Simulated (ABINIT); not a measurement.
# TlBr (Fm-3m): one start, several treatments of the self-energy, part 2 of 2

How much does the gap of TlBr (Fm-3m) depend on the approximation to the self-energy?

ABINIT 10.8.3; LDA and many-body steps on it, plane waves. Known limits of the many-body steps: not at the basis limit; exchange with frozen shells missing; no spin-orbit coupling.

So far. Step 5 (G0W0, Hybertsen-Louie plasmon pole): Against G0W0 in ABINIT (4×4×4 mesh, 113 bands, screening to 152.4 eV, Godby-Needs plasmon pole), the gap moves by +0.073 eV. Step 6 (G0W0, von der Linden-Horsch plasmon pole): Against G0W0 in ABINIT (4×4×4 mesh, 113 bands, screening to 152.4 eV, Godby-Needs plasmon pole), the gap moves by +0.061 eV.

### Step 7. G0W0, Engel-Farid plasmon pole

Level of this step: G0W0 on LDA, plane waves, norm-conserving pseudopotentials (ABINIT).

run.abi reads:

```
acell 3*1.0 Angstrom
rprim 
  0.000000000000 3.342041763500 3.342041763500
  3.342041763500 -0.000000000000 3.342041763500
  3.342041763500 3.342041763500 0.000000000000
ntypat 2
znucl 81 35
natom 2
typat 1 2
xred 
  0.000000000000 0.000000000000 0.000000000000
  0.500000000000 0.500000000000 0.500000000000
pp_dirpath "pseudos"
pseudos "Tl.upf, Br.upf"
ecut 27
ngkpt 4 4 4
nshiftk 1
shiftk 0 0 0
kptopt 1
chksymbreak 0
istwfk *1
occopt 1
irdwfk 1
optdriver 4
nband 113
gwcalctyp 0
ecutsigx 27
symsigma 1
nkptgw 2
kptgw 
  0.5000000000 0.0000000000 0.0000000000
  0.0000000000 0.0000000000 0.0000000000
bdgw 
  8 13
  8 13
ecuteps 5.6
irdscr 1
ppmodel 4
indata_prefix "in"
outdata_prefix "out"
tmpdata_prefix "tmp"
```

On the command line:

```console
$ OMP_NUM_THREADS=1 mpirun -n 4 abinit run.abi > log
```

Log:

```text
.Version 10.8.3 of ABINIT. v10.8.2 released Aug 2026.

 Symmetries : space group Fm -3 m (#225); Bravais cF (face-center cubic)
[... echo of the input left out ...]
== DATASET  1 ==================================================================
-   mpi_nproc: 4, omp_nthreads: 1 (-1 if OMP is not activated)

--- !DatasetInfo
iteration_state: {dtset: 1, }
dimensions: {natom: 2, nkpt: 8, mband: 113, nsppol: 1, nspinor: 1, nspden: 1, mpw: 3389, }
cutoff_energies: {ecut:  27.0, pawecutdg:  -1.0, }
[...]
Band     E0 <VxcDFT>   SigX SigC(E0)      Z dSigC/dE  Sig(E)    E-E0       E
[...]
12   6.931 -10.130  -6.056  -3.313   0.802  -0.247  -9.520   0.610   7.541
       13   6.931 -10.130  -6.056  -3.313   0.802  -0.247  -9.520   0.610   7.541

== END DATASET(S) ==============================================================
================================================================================

 -outvars: echo values of variables after computation  --------
           etotal      0.0000000000E+00
            nband         113
             nkpt           8
          spgroup         225
 [... the other variables as echoed above ...]

 Calculation completed.
```

It took 9.6 s on 4 MPI ranks of Arm Neoverse V1, shared host; peak memory 1 GiB.

This step gave:

| Quantity | Value |
| --- | --- |
| G0W0 gap on the points computed | 3.400 eV |
| starting gap on the mesh | 1.960 eV |
| k of the valence top | 0.5, 0, 0 |
| k of the conduction bottom | 0.5, 0, 0 |
| least direct G0W0 gap on the computed points | 3.400 eV |

Against G0W0 in ABINIT (4×4×4 mesh, 113 bands, screening to 152.4 eV, Godby-Needs plasmon pole), the gap moves by +0.080 eV.

### Step 8. One-shot Hartree-Fock

This step: one-shot Hartree-Fock on LDA, plane waves, norm-conserving pseudopotentials.

run.abi, as its differences from that of step 7:

```diff
@@ -24,4 +24,4 @@
 optdriver 4
-nband 113
-gwcalctyp 0
+nband 14
+gwcalctyp 5
 ecutsigx 27
@@ -35,5 +35,4 @@
   8 13
-ecuteps 5.6
-irdscr 1
-ppmodel 4
+ixc_sigma 40
+fftgw 31
 indata_prefix "in"
```

Log:

```text
.Version 10.8.3 of ABINIT. v10.8.2 released Aug 2026.

 Symmetries : space group Fm -3 m (#225); Bravais cF (face-center cubic)
[... echo of the input left out ...]
== DATASET  1 ==================================================================
-   mpi_nproc: 4, omp_nthreads: 1 (-1 if OMP is not activated)

--- !DatasetInfo
iteration_state: {dtset: 1, }
dimensions: {natom: 2, nkpt: 8, mband: 14, nsppol: 1, nspinor: 1, nspden: 1, mpw: 3389, }
cutoff_energies: {ecut:  27.0, pawecutdg:  -1.0, }
[...]
Band     E0 <VxcDFT>   SigX SigC(E0)      Z dSigC/dE  Sig(E)    E-E0       E
[...]
12   6.931 -10.130  -6.056   0.000   1.000   0.000  -6.056   4.074  11.005
       13   6.931 -10.130  -6.056   0.000   1.000   0.000  -6.056   4.074  11.005

== END DATASET(S) ==============================================================
================================================================================

 -outvars: echo values of variables after computation  --------
           etotal      0.0000000000E+00
            nband          14
             nkpt           8
          spgroup         225
 [... the other variables as echoed above ...]

 Calculation completed.
```

It took 3.1 s on 4 MPI ranks; peak memory 0.28 GiB.

Numbers from this step:

```
quasiparticle gap on the points computed              : 7.654 eV
starting gap on the mesh                              : 1.960 eV
k of the valence top                                  : 0.5, 0, 0
k of the conduction bottom                            : 0.5, 0, 0
least direct quasiparticle gap on the computed points : 7.654 eV
```

Against G0W0 in ABINIT (4×4×4 mesh, 113 bands, screening to 152.4 eV, Godby-Needs plasmon pole), the gap moves by +4.334 eV.

### Step 9. Screening, 4×4×4 mesh, 113 bands, screening to 152.4 eV

This step: RPA screening on LDA, plane waves, norm-conserving pseudopotentials.

run.abi, as its differences from that of step 8:

```diff
@@ -23,16 +23,14 @@
 irdwfk 1
-optdriver 4
-nband 14
-gwcalctyp 5
-ecutsigx 27
-symsigma 1
-nkptgw 2
-kptgw 
-  0.5000000000 0.0000000000 0.0000000000
-  0.0000000000 0.0000000000 0.0000000000
-bdgw 
-  8 13
-  8 13
-ixc_sigma 40
-fftgw 31
+optdriver 3
+nband 113
+ecuteps 5.6
+inclvkb 2
+awtr 1
+symchi 1
+gwcalctyp 2
+nfreqre 16
+freqremax 40 eV
+nfreqim 8
+spmeth 1
+nomegasf 120
 indata_prefix "in"
```

Log:

```text
.Version 10.8.3 of ABINIT. v10.8.2 released Aug 2026.

 Symmetries : space group Fm -3 m (#225); Bravais cF (face-center cubic)
[... echo of the input left out ...]
== DATASET  1 ==================================================================
-   mpi_nproc: 4, omp_nthreads: 1 (-1 if OMP is not activated)

--- !DatasetInfo
iteration_state: {dtset: 1, }
dimensions: {natom: 2, nkpt: 8, mband: 113, nsppol: 1, nspinor: 1, nspden: 1, mpw: 3389, }
cutoff_energies: {ecut:  27.0, pawecutdg:  -1.0, }
electrons: {nelect:   2.00000000E+01, charge:   0.00000000E+00, occopt:   1.00000000E+00, tsmear:   1.00000000E-02, }

 SCREENING: Calculation of the susceptibility and dielectric matrices

 Based on a program developped by R.W. Godby, V. Olevano, G. Onida, and L. Reining.
 Incorporated in ABINIT by V. Olevano, G.-M. Rignanese, and M. Torrent.
.Using double precision arithmetic ; gwpc =  8

[... cell and pseudopotentials left out ...]
--------------------------------------------------------------------------------

 ==== K-mesh for the wavefunctions ====
 Number of points in the irreducible wedge :     8
[... list of points left out ...]
 Together with 48 symmetry operations and time-reversal symmetry
 yields    64 points in the full Brillouin Zone.

 ==== Q-mesh for the screening function ====
 Number of points in the irreducible wedge :     8
[... list of points left out ...]
 Together with 48 symmetry operations and time-reversal symmetry
 yields    64 points in the full Brillouin Zone.

 setmesh: FFT mesh size selected  =    32x   32x   32
          total number of points  =        32768

 vcoul_init : cutoff-mode = AUXILIARY_FUNCTION
 q-points for optical limit:   1
     1)      0.000010    0.000020    0.000030

- screening: taking advantage of time-reversal symmetry
- Maximum band index for partially occupied states nbvw = 10
- Remaining bands to be divided among processors   nbcw = 103
- Number of bands treated by each node ~25

 Number of electrons calculated from density =   20.0000; Expected =   20.0000
 average of density, n =  0.039698
 r_s =    1.8185
 omega_plasma =   19.2194 [eV]

 calculating chi0 at frequencies [eV] :
  1    0.000000E+00    0.000000E+00
  2    2.666667E+00    0.000000E+00
  3    5.333333E+00    0.000000E+00
[...]
23    0.000000E+00    4.894843E+01
 24    0.000000E+00    6.891992E+01

--------------------------------------------------------------------------------
  q-point number  1        q = ( 0.000000, 0.000000, 0.000000) [r.l.u.]
--------------------------------------------------------------------------------
[... chi0 elements left out ...]
  [... further frequencies ...]

 No. of calculated frequencies >  15, stop printing
 For q-point:  0.000010 0.000020 0.000030
  dielectric constant =   5.2152
  dielectric constant without local fields =   6.3287

  Average fulfillment of the sum rule on Im[epsilon] for q-point    1 :     91.89  [%]
[... wings left out ...]
  q-point number  2        q = ( 0.250000, 0.000000, 0.000000) [r.l.u.]
--------------------------------------------------------------------------------
[... chi0 elements left out ...]
  [... further frequencies ...]

 No. of calculated frequencies >  15, stop printing
  Average fulfillment of the sum rule on Im[epsilon] for q-point    2 :    118.77  [%]

 [... 6 further q-points ...]
```

It took 84 s on 4 MPI ranks; peak memory 1.5 GiB; 5.6 min of CPU time.

Numbers from this step:

| Quantity | Value |
| --- | --- |
| ε∞ with local fields, on this mesh, along the program's q direction | 5.215 |
| the same without local fields | 6.329 |
| plasma frequency | 19.22 eV |
| plane waves in the screening matrix | 331 |

### Step 10. G0W0, contour deformation

This step: G0W0 on LDA, plane waves, norm-conserving pseudopotentials.

run.abi, as its differences from that of step 9:

```diff
@@ -23,14 +23,16 @@
 irdwfk 1
-optdriver 3
+optdriver 4
 nband 113
+gwcalctyp 2
+ecutsigx 27
+symsigma 1
+nkptgw 2
+kptgw 
+  0.5000000000 0.0000000000 0.0000000000
+  0.0000000000 0.0000000000 0.0000000000
+bdgw 
+  8 13
+  8 13
 ecuteps 5.6
-inclvkb 2
-awtr 1
-symchi 1
-gwcalctyp 2
-nfreqre 16
-freqremax 40 eV
-nfreqim 8
-spmeth 1
-nomegasf 120
+irdscr 1
 indata_prefix "in"
```

Log:

```text
.Version 10.8.3 of ABINIT. v10.8.2 released Aug 2026.

 Symmetries : space group Fm -3 m (#225); Bravais cF (face-center cubic)
[... echo of the input left out ...]
== DATASET  1 ==================================================================
-   mpi_nproc: 4, omp_nthreads: 1 (-1 if OMP is not activated)

--- !DatasetInfo
iteration_state: {dtset: 1, }
dimensions: {natom: 2, nkpt: 8, mband: 113, nsppol: 1, nspinor: 1, nspden: 1, mpw: 3389, }
cutoff_energies: {ecut:  27.0, pawecutdg:  -1.0, }
[...]
Band     E0 <VxcDFT>   SigX SigC(E0)      Z dSigC/dE  Sig(E)    E-E0       E
[...]
13   6.931 -10.130  -6.056  -3.279   0.734  -0.363  -9.547   0.583   7.514
       13   0.000   0.000   0.000  -0.038   0.000   0.000  -0.028  -0.028  -0.028

== END DATASET(S) ==============================================================
================================================================================

 -outvars: echo values of variables after computation  --------
           etotal      0.0000000000E+00
            nband         113
             nkpt           8
          spgroup         225
 [... the other variables as echoed above ...]

 Calculation completed.
```

Elapsed: 14 s, on 4 MPI ranks; peak memory 1.6 GiB; 54 s of CPU time.

Numbers from this step:

```yaml
g0w0_gap_on_the_points_computed: 3.37 eV
starting_gap_on_the_mesh: 1.960 eV
k_of_the_valence_top: 0.5, 0, 0
k_of_the_conduction_bottom: 0.5, 0, 0
least_direct_g0w0_gap_on_the_computed_points: 3.37 eV
```

Against G0W0 in ABINIT (4×4×4 mesh, 113 bands, screening to 152.4 eV, Godby-Needs plasmon pole), the gap moves by +0.050 eV.

### Step 11. Screening, 4×4×4 mesh, 113 bands, screening to 152.4 eV

This step: RPA screening on LDA, plane waves, norm-conserving pseudopotentials.

run.abi, as its differences from that of step 10:

```diff
@@ -23,16 +23,11 @@
 irdwfk 1
-optdriver 4
+optdriver 3
 nband 113
-gwcalctyp 2
-ecutsigx 27
-symsigma 1
-nkptgw 2
-kptgw 
-  0.5000000000 0.0000000000 0.0000000000
-  0.0000000000 0.0000000000 0.0000000000
-bdgw 
-  8 13
-  8 13
 ecuteps 5.6
-irdscr 1
+inclvkb 2
+awtr 1
+symchi 1
+gwcalctyp 1
+nfreqre 0
+nfreqim 16
 indata_prefix "in"
```

Log:

```text
.Version 10.8.3 of ABINIT. v10.8.2 released Aug 2026.

 Symmetries : space group Fm -3 m (#225); Bravais cF (face-center cubic)
[... echo of the input left out ...]
== DATASET  1 ==================================================================
-   mpi_nproc: 4, omp_nthreads: 1 (-1 if OMP is not activated)

--- !DatasetInfo
iteration_state: {dtset: 1, }
dimensions: {natom: 2, nkpt: 8, mband: 113, nsppol: 1, nspinor: 1, nspden: 1, mpw: 3389, }
cutoff_energies: {ecut:  27.0, pawecutdg:  -1.0, }
[...]
No. of calculated frequencies >  15, stop printing
 For q-point:  0.000010 0.000020 0.000030
  dielectric constant =   5.1720
  dielectric constant without local fields =   6.2765

  Average fulfillment of the sum rule on Im[epsilon] for q-point    1 :     91.87  [%]
[... wings left out ...]
  q-point number  2        q = ( 0.250000, 0.000000, 0.000000) [r.l.u.]
--------------------------------------------------------------------------------
[... chi0 elements left out ...]
  [... further frequencies ...]

 No. of calculated frequencies >  15, stop printing
  Average fulfillment of the sum rule on Im[epsilon] for q-point    2 :    118.76  [%]

 [... 6 further q-points ...]
```

The job ended after 2.3 min (4 MPI ranks; peak memory 1.1 GiB; 9.3 min of CPU time).

This step gave:

| Item | Value |
| --- | --- |
| ε∞ with local fields, on this mesh, along the program's q direction | 5.172 |
| the same without local fields | 6.277 |
| plasma frequency | 19.22 eV |
| plane waves in the screening matrix | 331 |

### Step 12. G0W0, analytic continuation

This step: G0W0 on LDA, plane waves, norm-conserving pseudopotentials.

run.abi, as its differences from that of step 11:

```diff
@@ -23,11 +23,18 @@
 irdwfk 1
-optdriver 3
+optdriver 4
 nband 113
+gwcalctyp 1
+ecutsigx 27
+symsigma 1
+nkptgw 2
+kptgw 
+  0.5000000000 0.0000000000 0.0000000000
+  0.0000000000 0.0000000000 0.0000000000
+bdgw 
+  8 13
+  8 13
 ecuteps 5.6
-inclvkb 2
-awtr 1
-symchi 1
-gwcalctyp 1
-nfreqre 0
-nfreqim 16
+irdscr 1
+nomegasi 12
+omegasimax 25 eV
 indata_prefix "in"
```

Log:

```text
.Version 10.8.3 of ABINIT. v10.8.2 released Aug 2026.

 Symmetries : space group Fm -3 m (#225); Bravais cF (face-center cubic)
[... echo of the input left out ...]
== DATASET  1 ==================================================================
-   mpi_nproc: 4, omp_nthreads: 1 (-1 if OMP is not activated)

--- !DatasetInfo
iteration_state: {dtset: 1, }
dimensions: {natom: 2, nkpt: 8, mband: 113, nsppol: 1, nspinor: 1, nspden: 1, mpw: 3389, }
cutoff_energies: {ecut:  27.0, pawecutdg:  -1.0, }
[...]
Band     E0 <VxcDFT>   SigX SigC(E0)      Z dSigC/dE  Sig(E)    E-E0       E
[...]
13   5.064 -10.130  -6.056  -3.175   0.792  -0.261  -9.425   0.705   5.769
       13   0.000   0.000   0.000  -0.087  -0.026  -0.041  -0.094  -0.094  -0.094

== END DATASET(S) ==============================================================
================================================================================

 -outvars: echo values of variables after computation  --------
           etotal      0.0000000000E+00
            nband         113
             nkpt           8
          spgroup         225
 [... the other variables as echoed above ...]

 Calculation completed.
```

It took 18 s on 4 MPI ranks; peak memory 1.5 GiB.

This step gave:

```yaml
g0w0_gap_on_the_points_computed: 3.354 eV
starting_gap_on_the_mesh: 1.960 eV
k_of_the_valence_top: 0.5, 0, 0
k_of_the_conduction_bottom: 0.5, 0, 0
least_direct_g0w0_gap_on_the_computed_points: 3.354 eV
```

Against G0W0 in ABINIT (4×4×4 mesh, 113 bands, screening to 152.4 eV, Godby-Needs plasmon pole), the gap moves by +0.034 eV.

### Step 13. The runs together

Times are wall times on 4 MPI ranks of Arm Neoverse V1, shared host, good to a factor of about two. A run's time includes the screening step that it read.

```
                                     run   mesh  bands  screening cutoff (eV)  DFT gap (eV)  gap on the mesh (eV)  direct (eV)  ε∞ used     time
          G0W0, Godby-Needs plasmon pole  4×4×4    113                  152.4         1.960                 3.320        3.320     5.17     60 s
      G0W0, Hybertsen-Louie plasmon pole  4×4×4    113                  152.4         1.960                 3.393        3.393     5.17     60 s
G0W0, von der Linden-Horsch plasmon pole  4×4×4    113                  152.4         1.960                 3.381        3.381     5.17     48 s
          G0W0, Engel-Farid plasmon pole  4×4×4    113                  152.4         1.960                 3.400        3.400     5.17     48 s
                   one-shot Hartree-Fock  4×4×4      -                      -         1.960                 7.654        7.654        -    3.1 s
               G0W0, contour deformation  4×4×4    113                  152.4         1.960                 3.370        3.370     5.22     97 s
             G0W0, analytic continuation  4×4×4    113                  152.4         1.960                 3.354        3.354     5.17  2.6 min
```

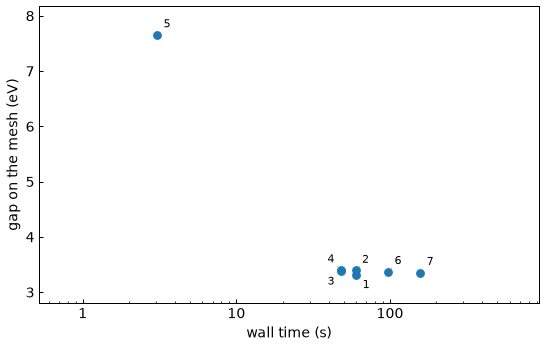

Result against wall time. Points are numbered: 1 G0W0, Godby-Needs plasmon ; 2 G0W0, Hybertsen-Louie plas; 3 G0W0, von der Linden-Horsc; 4 G0W0, Engel-Farid plasmon ; 5 one-shot Hartree-Fock; 6 G0W0, contour deformation; 7 G0W0, analytic continuatio.

### Step 14. Results

```yaml
g0w0_godby_needs_plasmon_pole: 3.320 eV
g0w0_hybertsen_louie_plasmon_pole: 3.393 eV
g0w0_von_der_linden_horsch_plasmon_pole: 3.381 eV
g0w0_engel_farid_plasmon_pole: 3.400 eV
one_shot_hartree_fock: 7.654 eV
g0w0_contour_deformation: 3.370 eV
g0w0_analytic_continuation: 3.354 eV
known_limits: not at the basis limit; exchange with frozen shells missing; no spin-orbit coupling
```

**Reading.** G0W0, Hybertsen-Louie plasmon pole: +0.073 eV against G0W0, Godby-Needs plasmon pole. G0W0, von der Linden-Horsch plasmon pole: +0.061 eV against G0W0, Godby-Needs plasmon pole. G0W0, Engel-Farid plasmon pole: +0.080 eV against G0W0, Godby-Needs plasmon pole. One-shot Hartree-Fock: +4.334 eV against G0W0, Godby-Needs plasmon pole. G0W0, contour deformation: +0.050 eV against G0W0, Godby-Needs plasmon pole. G0W0, analytic continuation: +0.034 eV against G0W0, Godby-Needs plasmon pole. Bare exchange alone opens the gap to 7.65 eV; against G0W0, correlation takes back 4.33 eV. Bands and cutoff are finite, so the gap is not at the basis limit. The miss can reach some tenths of an eV and take either sign; the mesh is an error of its own. In the G0W0 runs levels were corrected at 2 k points alone, so a gap called «on the mesh» is the least over those, and an edge elsewhere would be missed. Where an edge is built on 6p states of lead, bismuth or thallium, scalar-relativistic gaps usually stand too wide, by a few tenths to over one eV. The norm-conserving file of at least one element keeps a d shell over frozen s and p shells of the same row. Exchange with those shells is missing from the self-energy, an error of 0.3 to 0.9 eV in cases checked, whose sign depends on which edge lies on those atoms. The many-body steps are scalar-relativistic: spin-orbit coupling is not in them.

[Paths, hosts, dates, memory and timing lines, banners, echoed tables and standing remarks are left out of the program output.]

[Logs are printed without paths, hosts, clocks, repeated set-up lines and the standing remarks that a program may print on its own settings, such as how far it seeks lower states.]

[Runs of the session that timed out or met a known fault of the program may be left out.]

[Hosts, paths, dates, database ids (printed as entryN), source tags and the programs' standing remarks are cut or masked in the printed files.]

[G0W0 gaps are taken among the corrected bands and points alone; a level outside them can change the order at an edge.]

[Where the unnamed code stands beside ABINIT at settings called matched, ABINIT's density can come from a denser mesh and the files from another edition; pairs whose starting gaps differed by over 0.03 eV were left out, so agreement reads better than it is.]
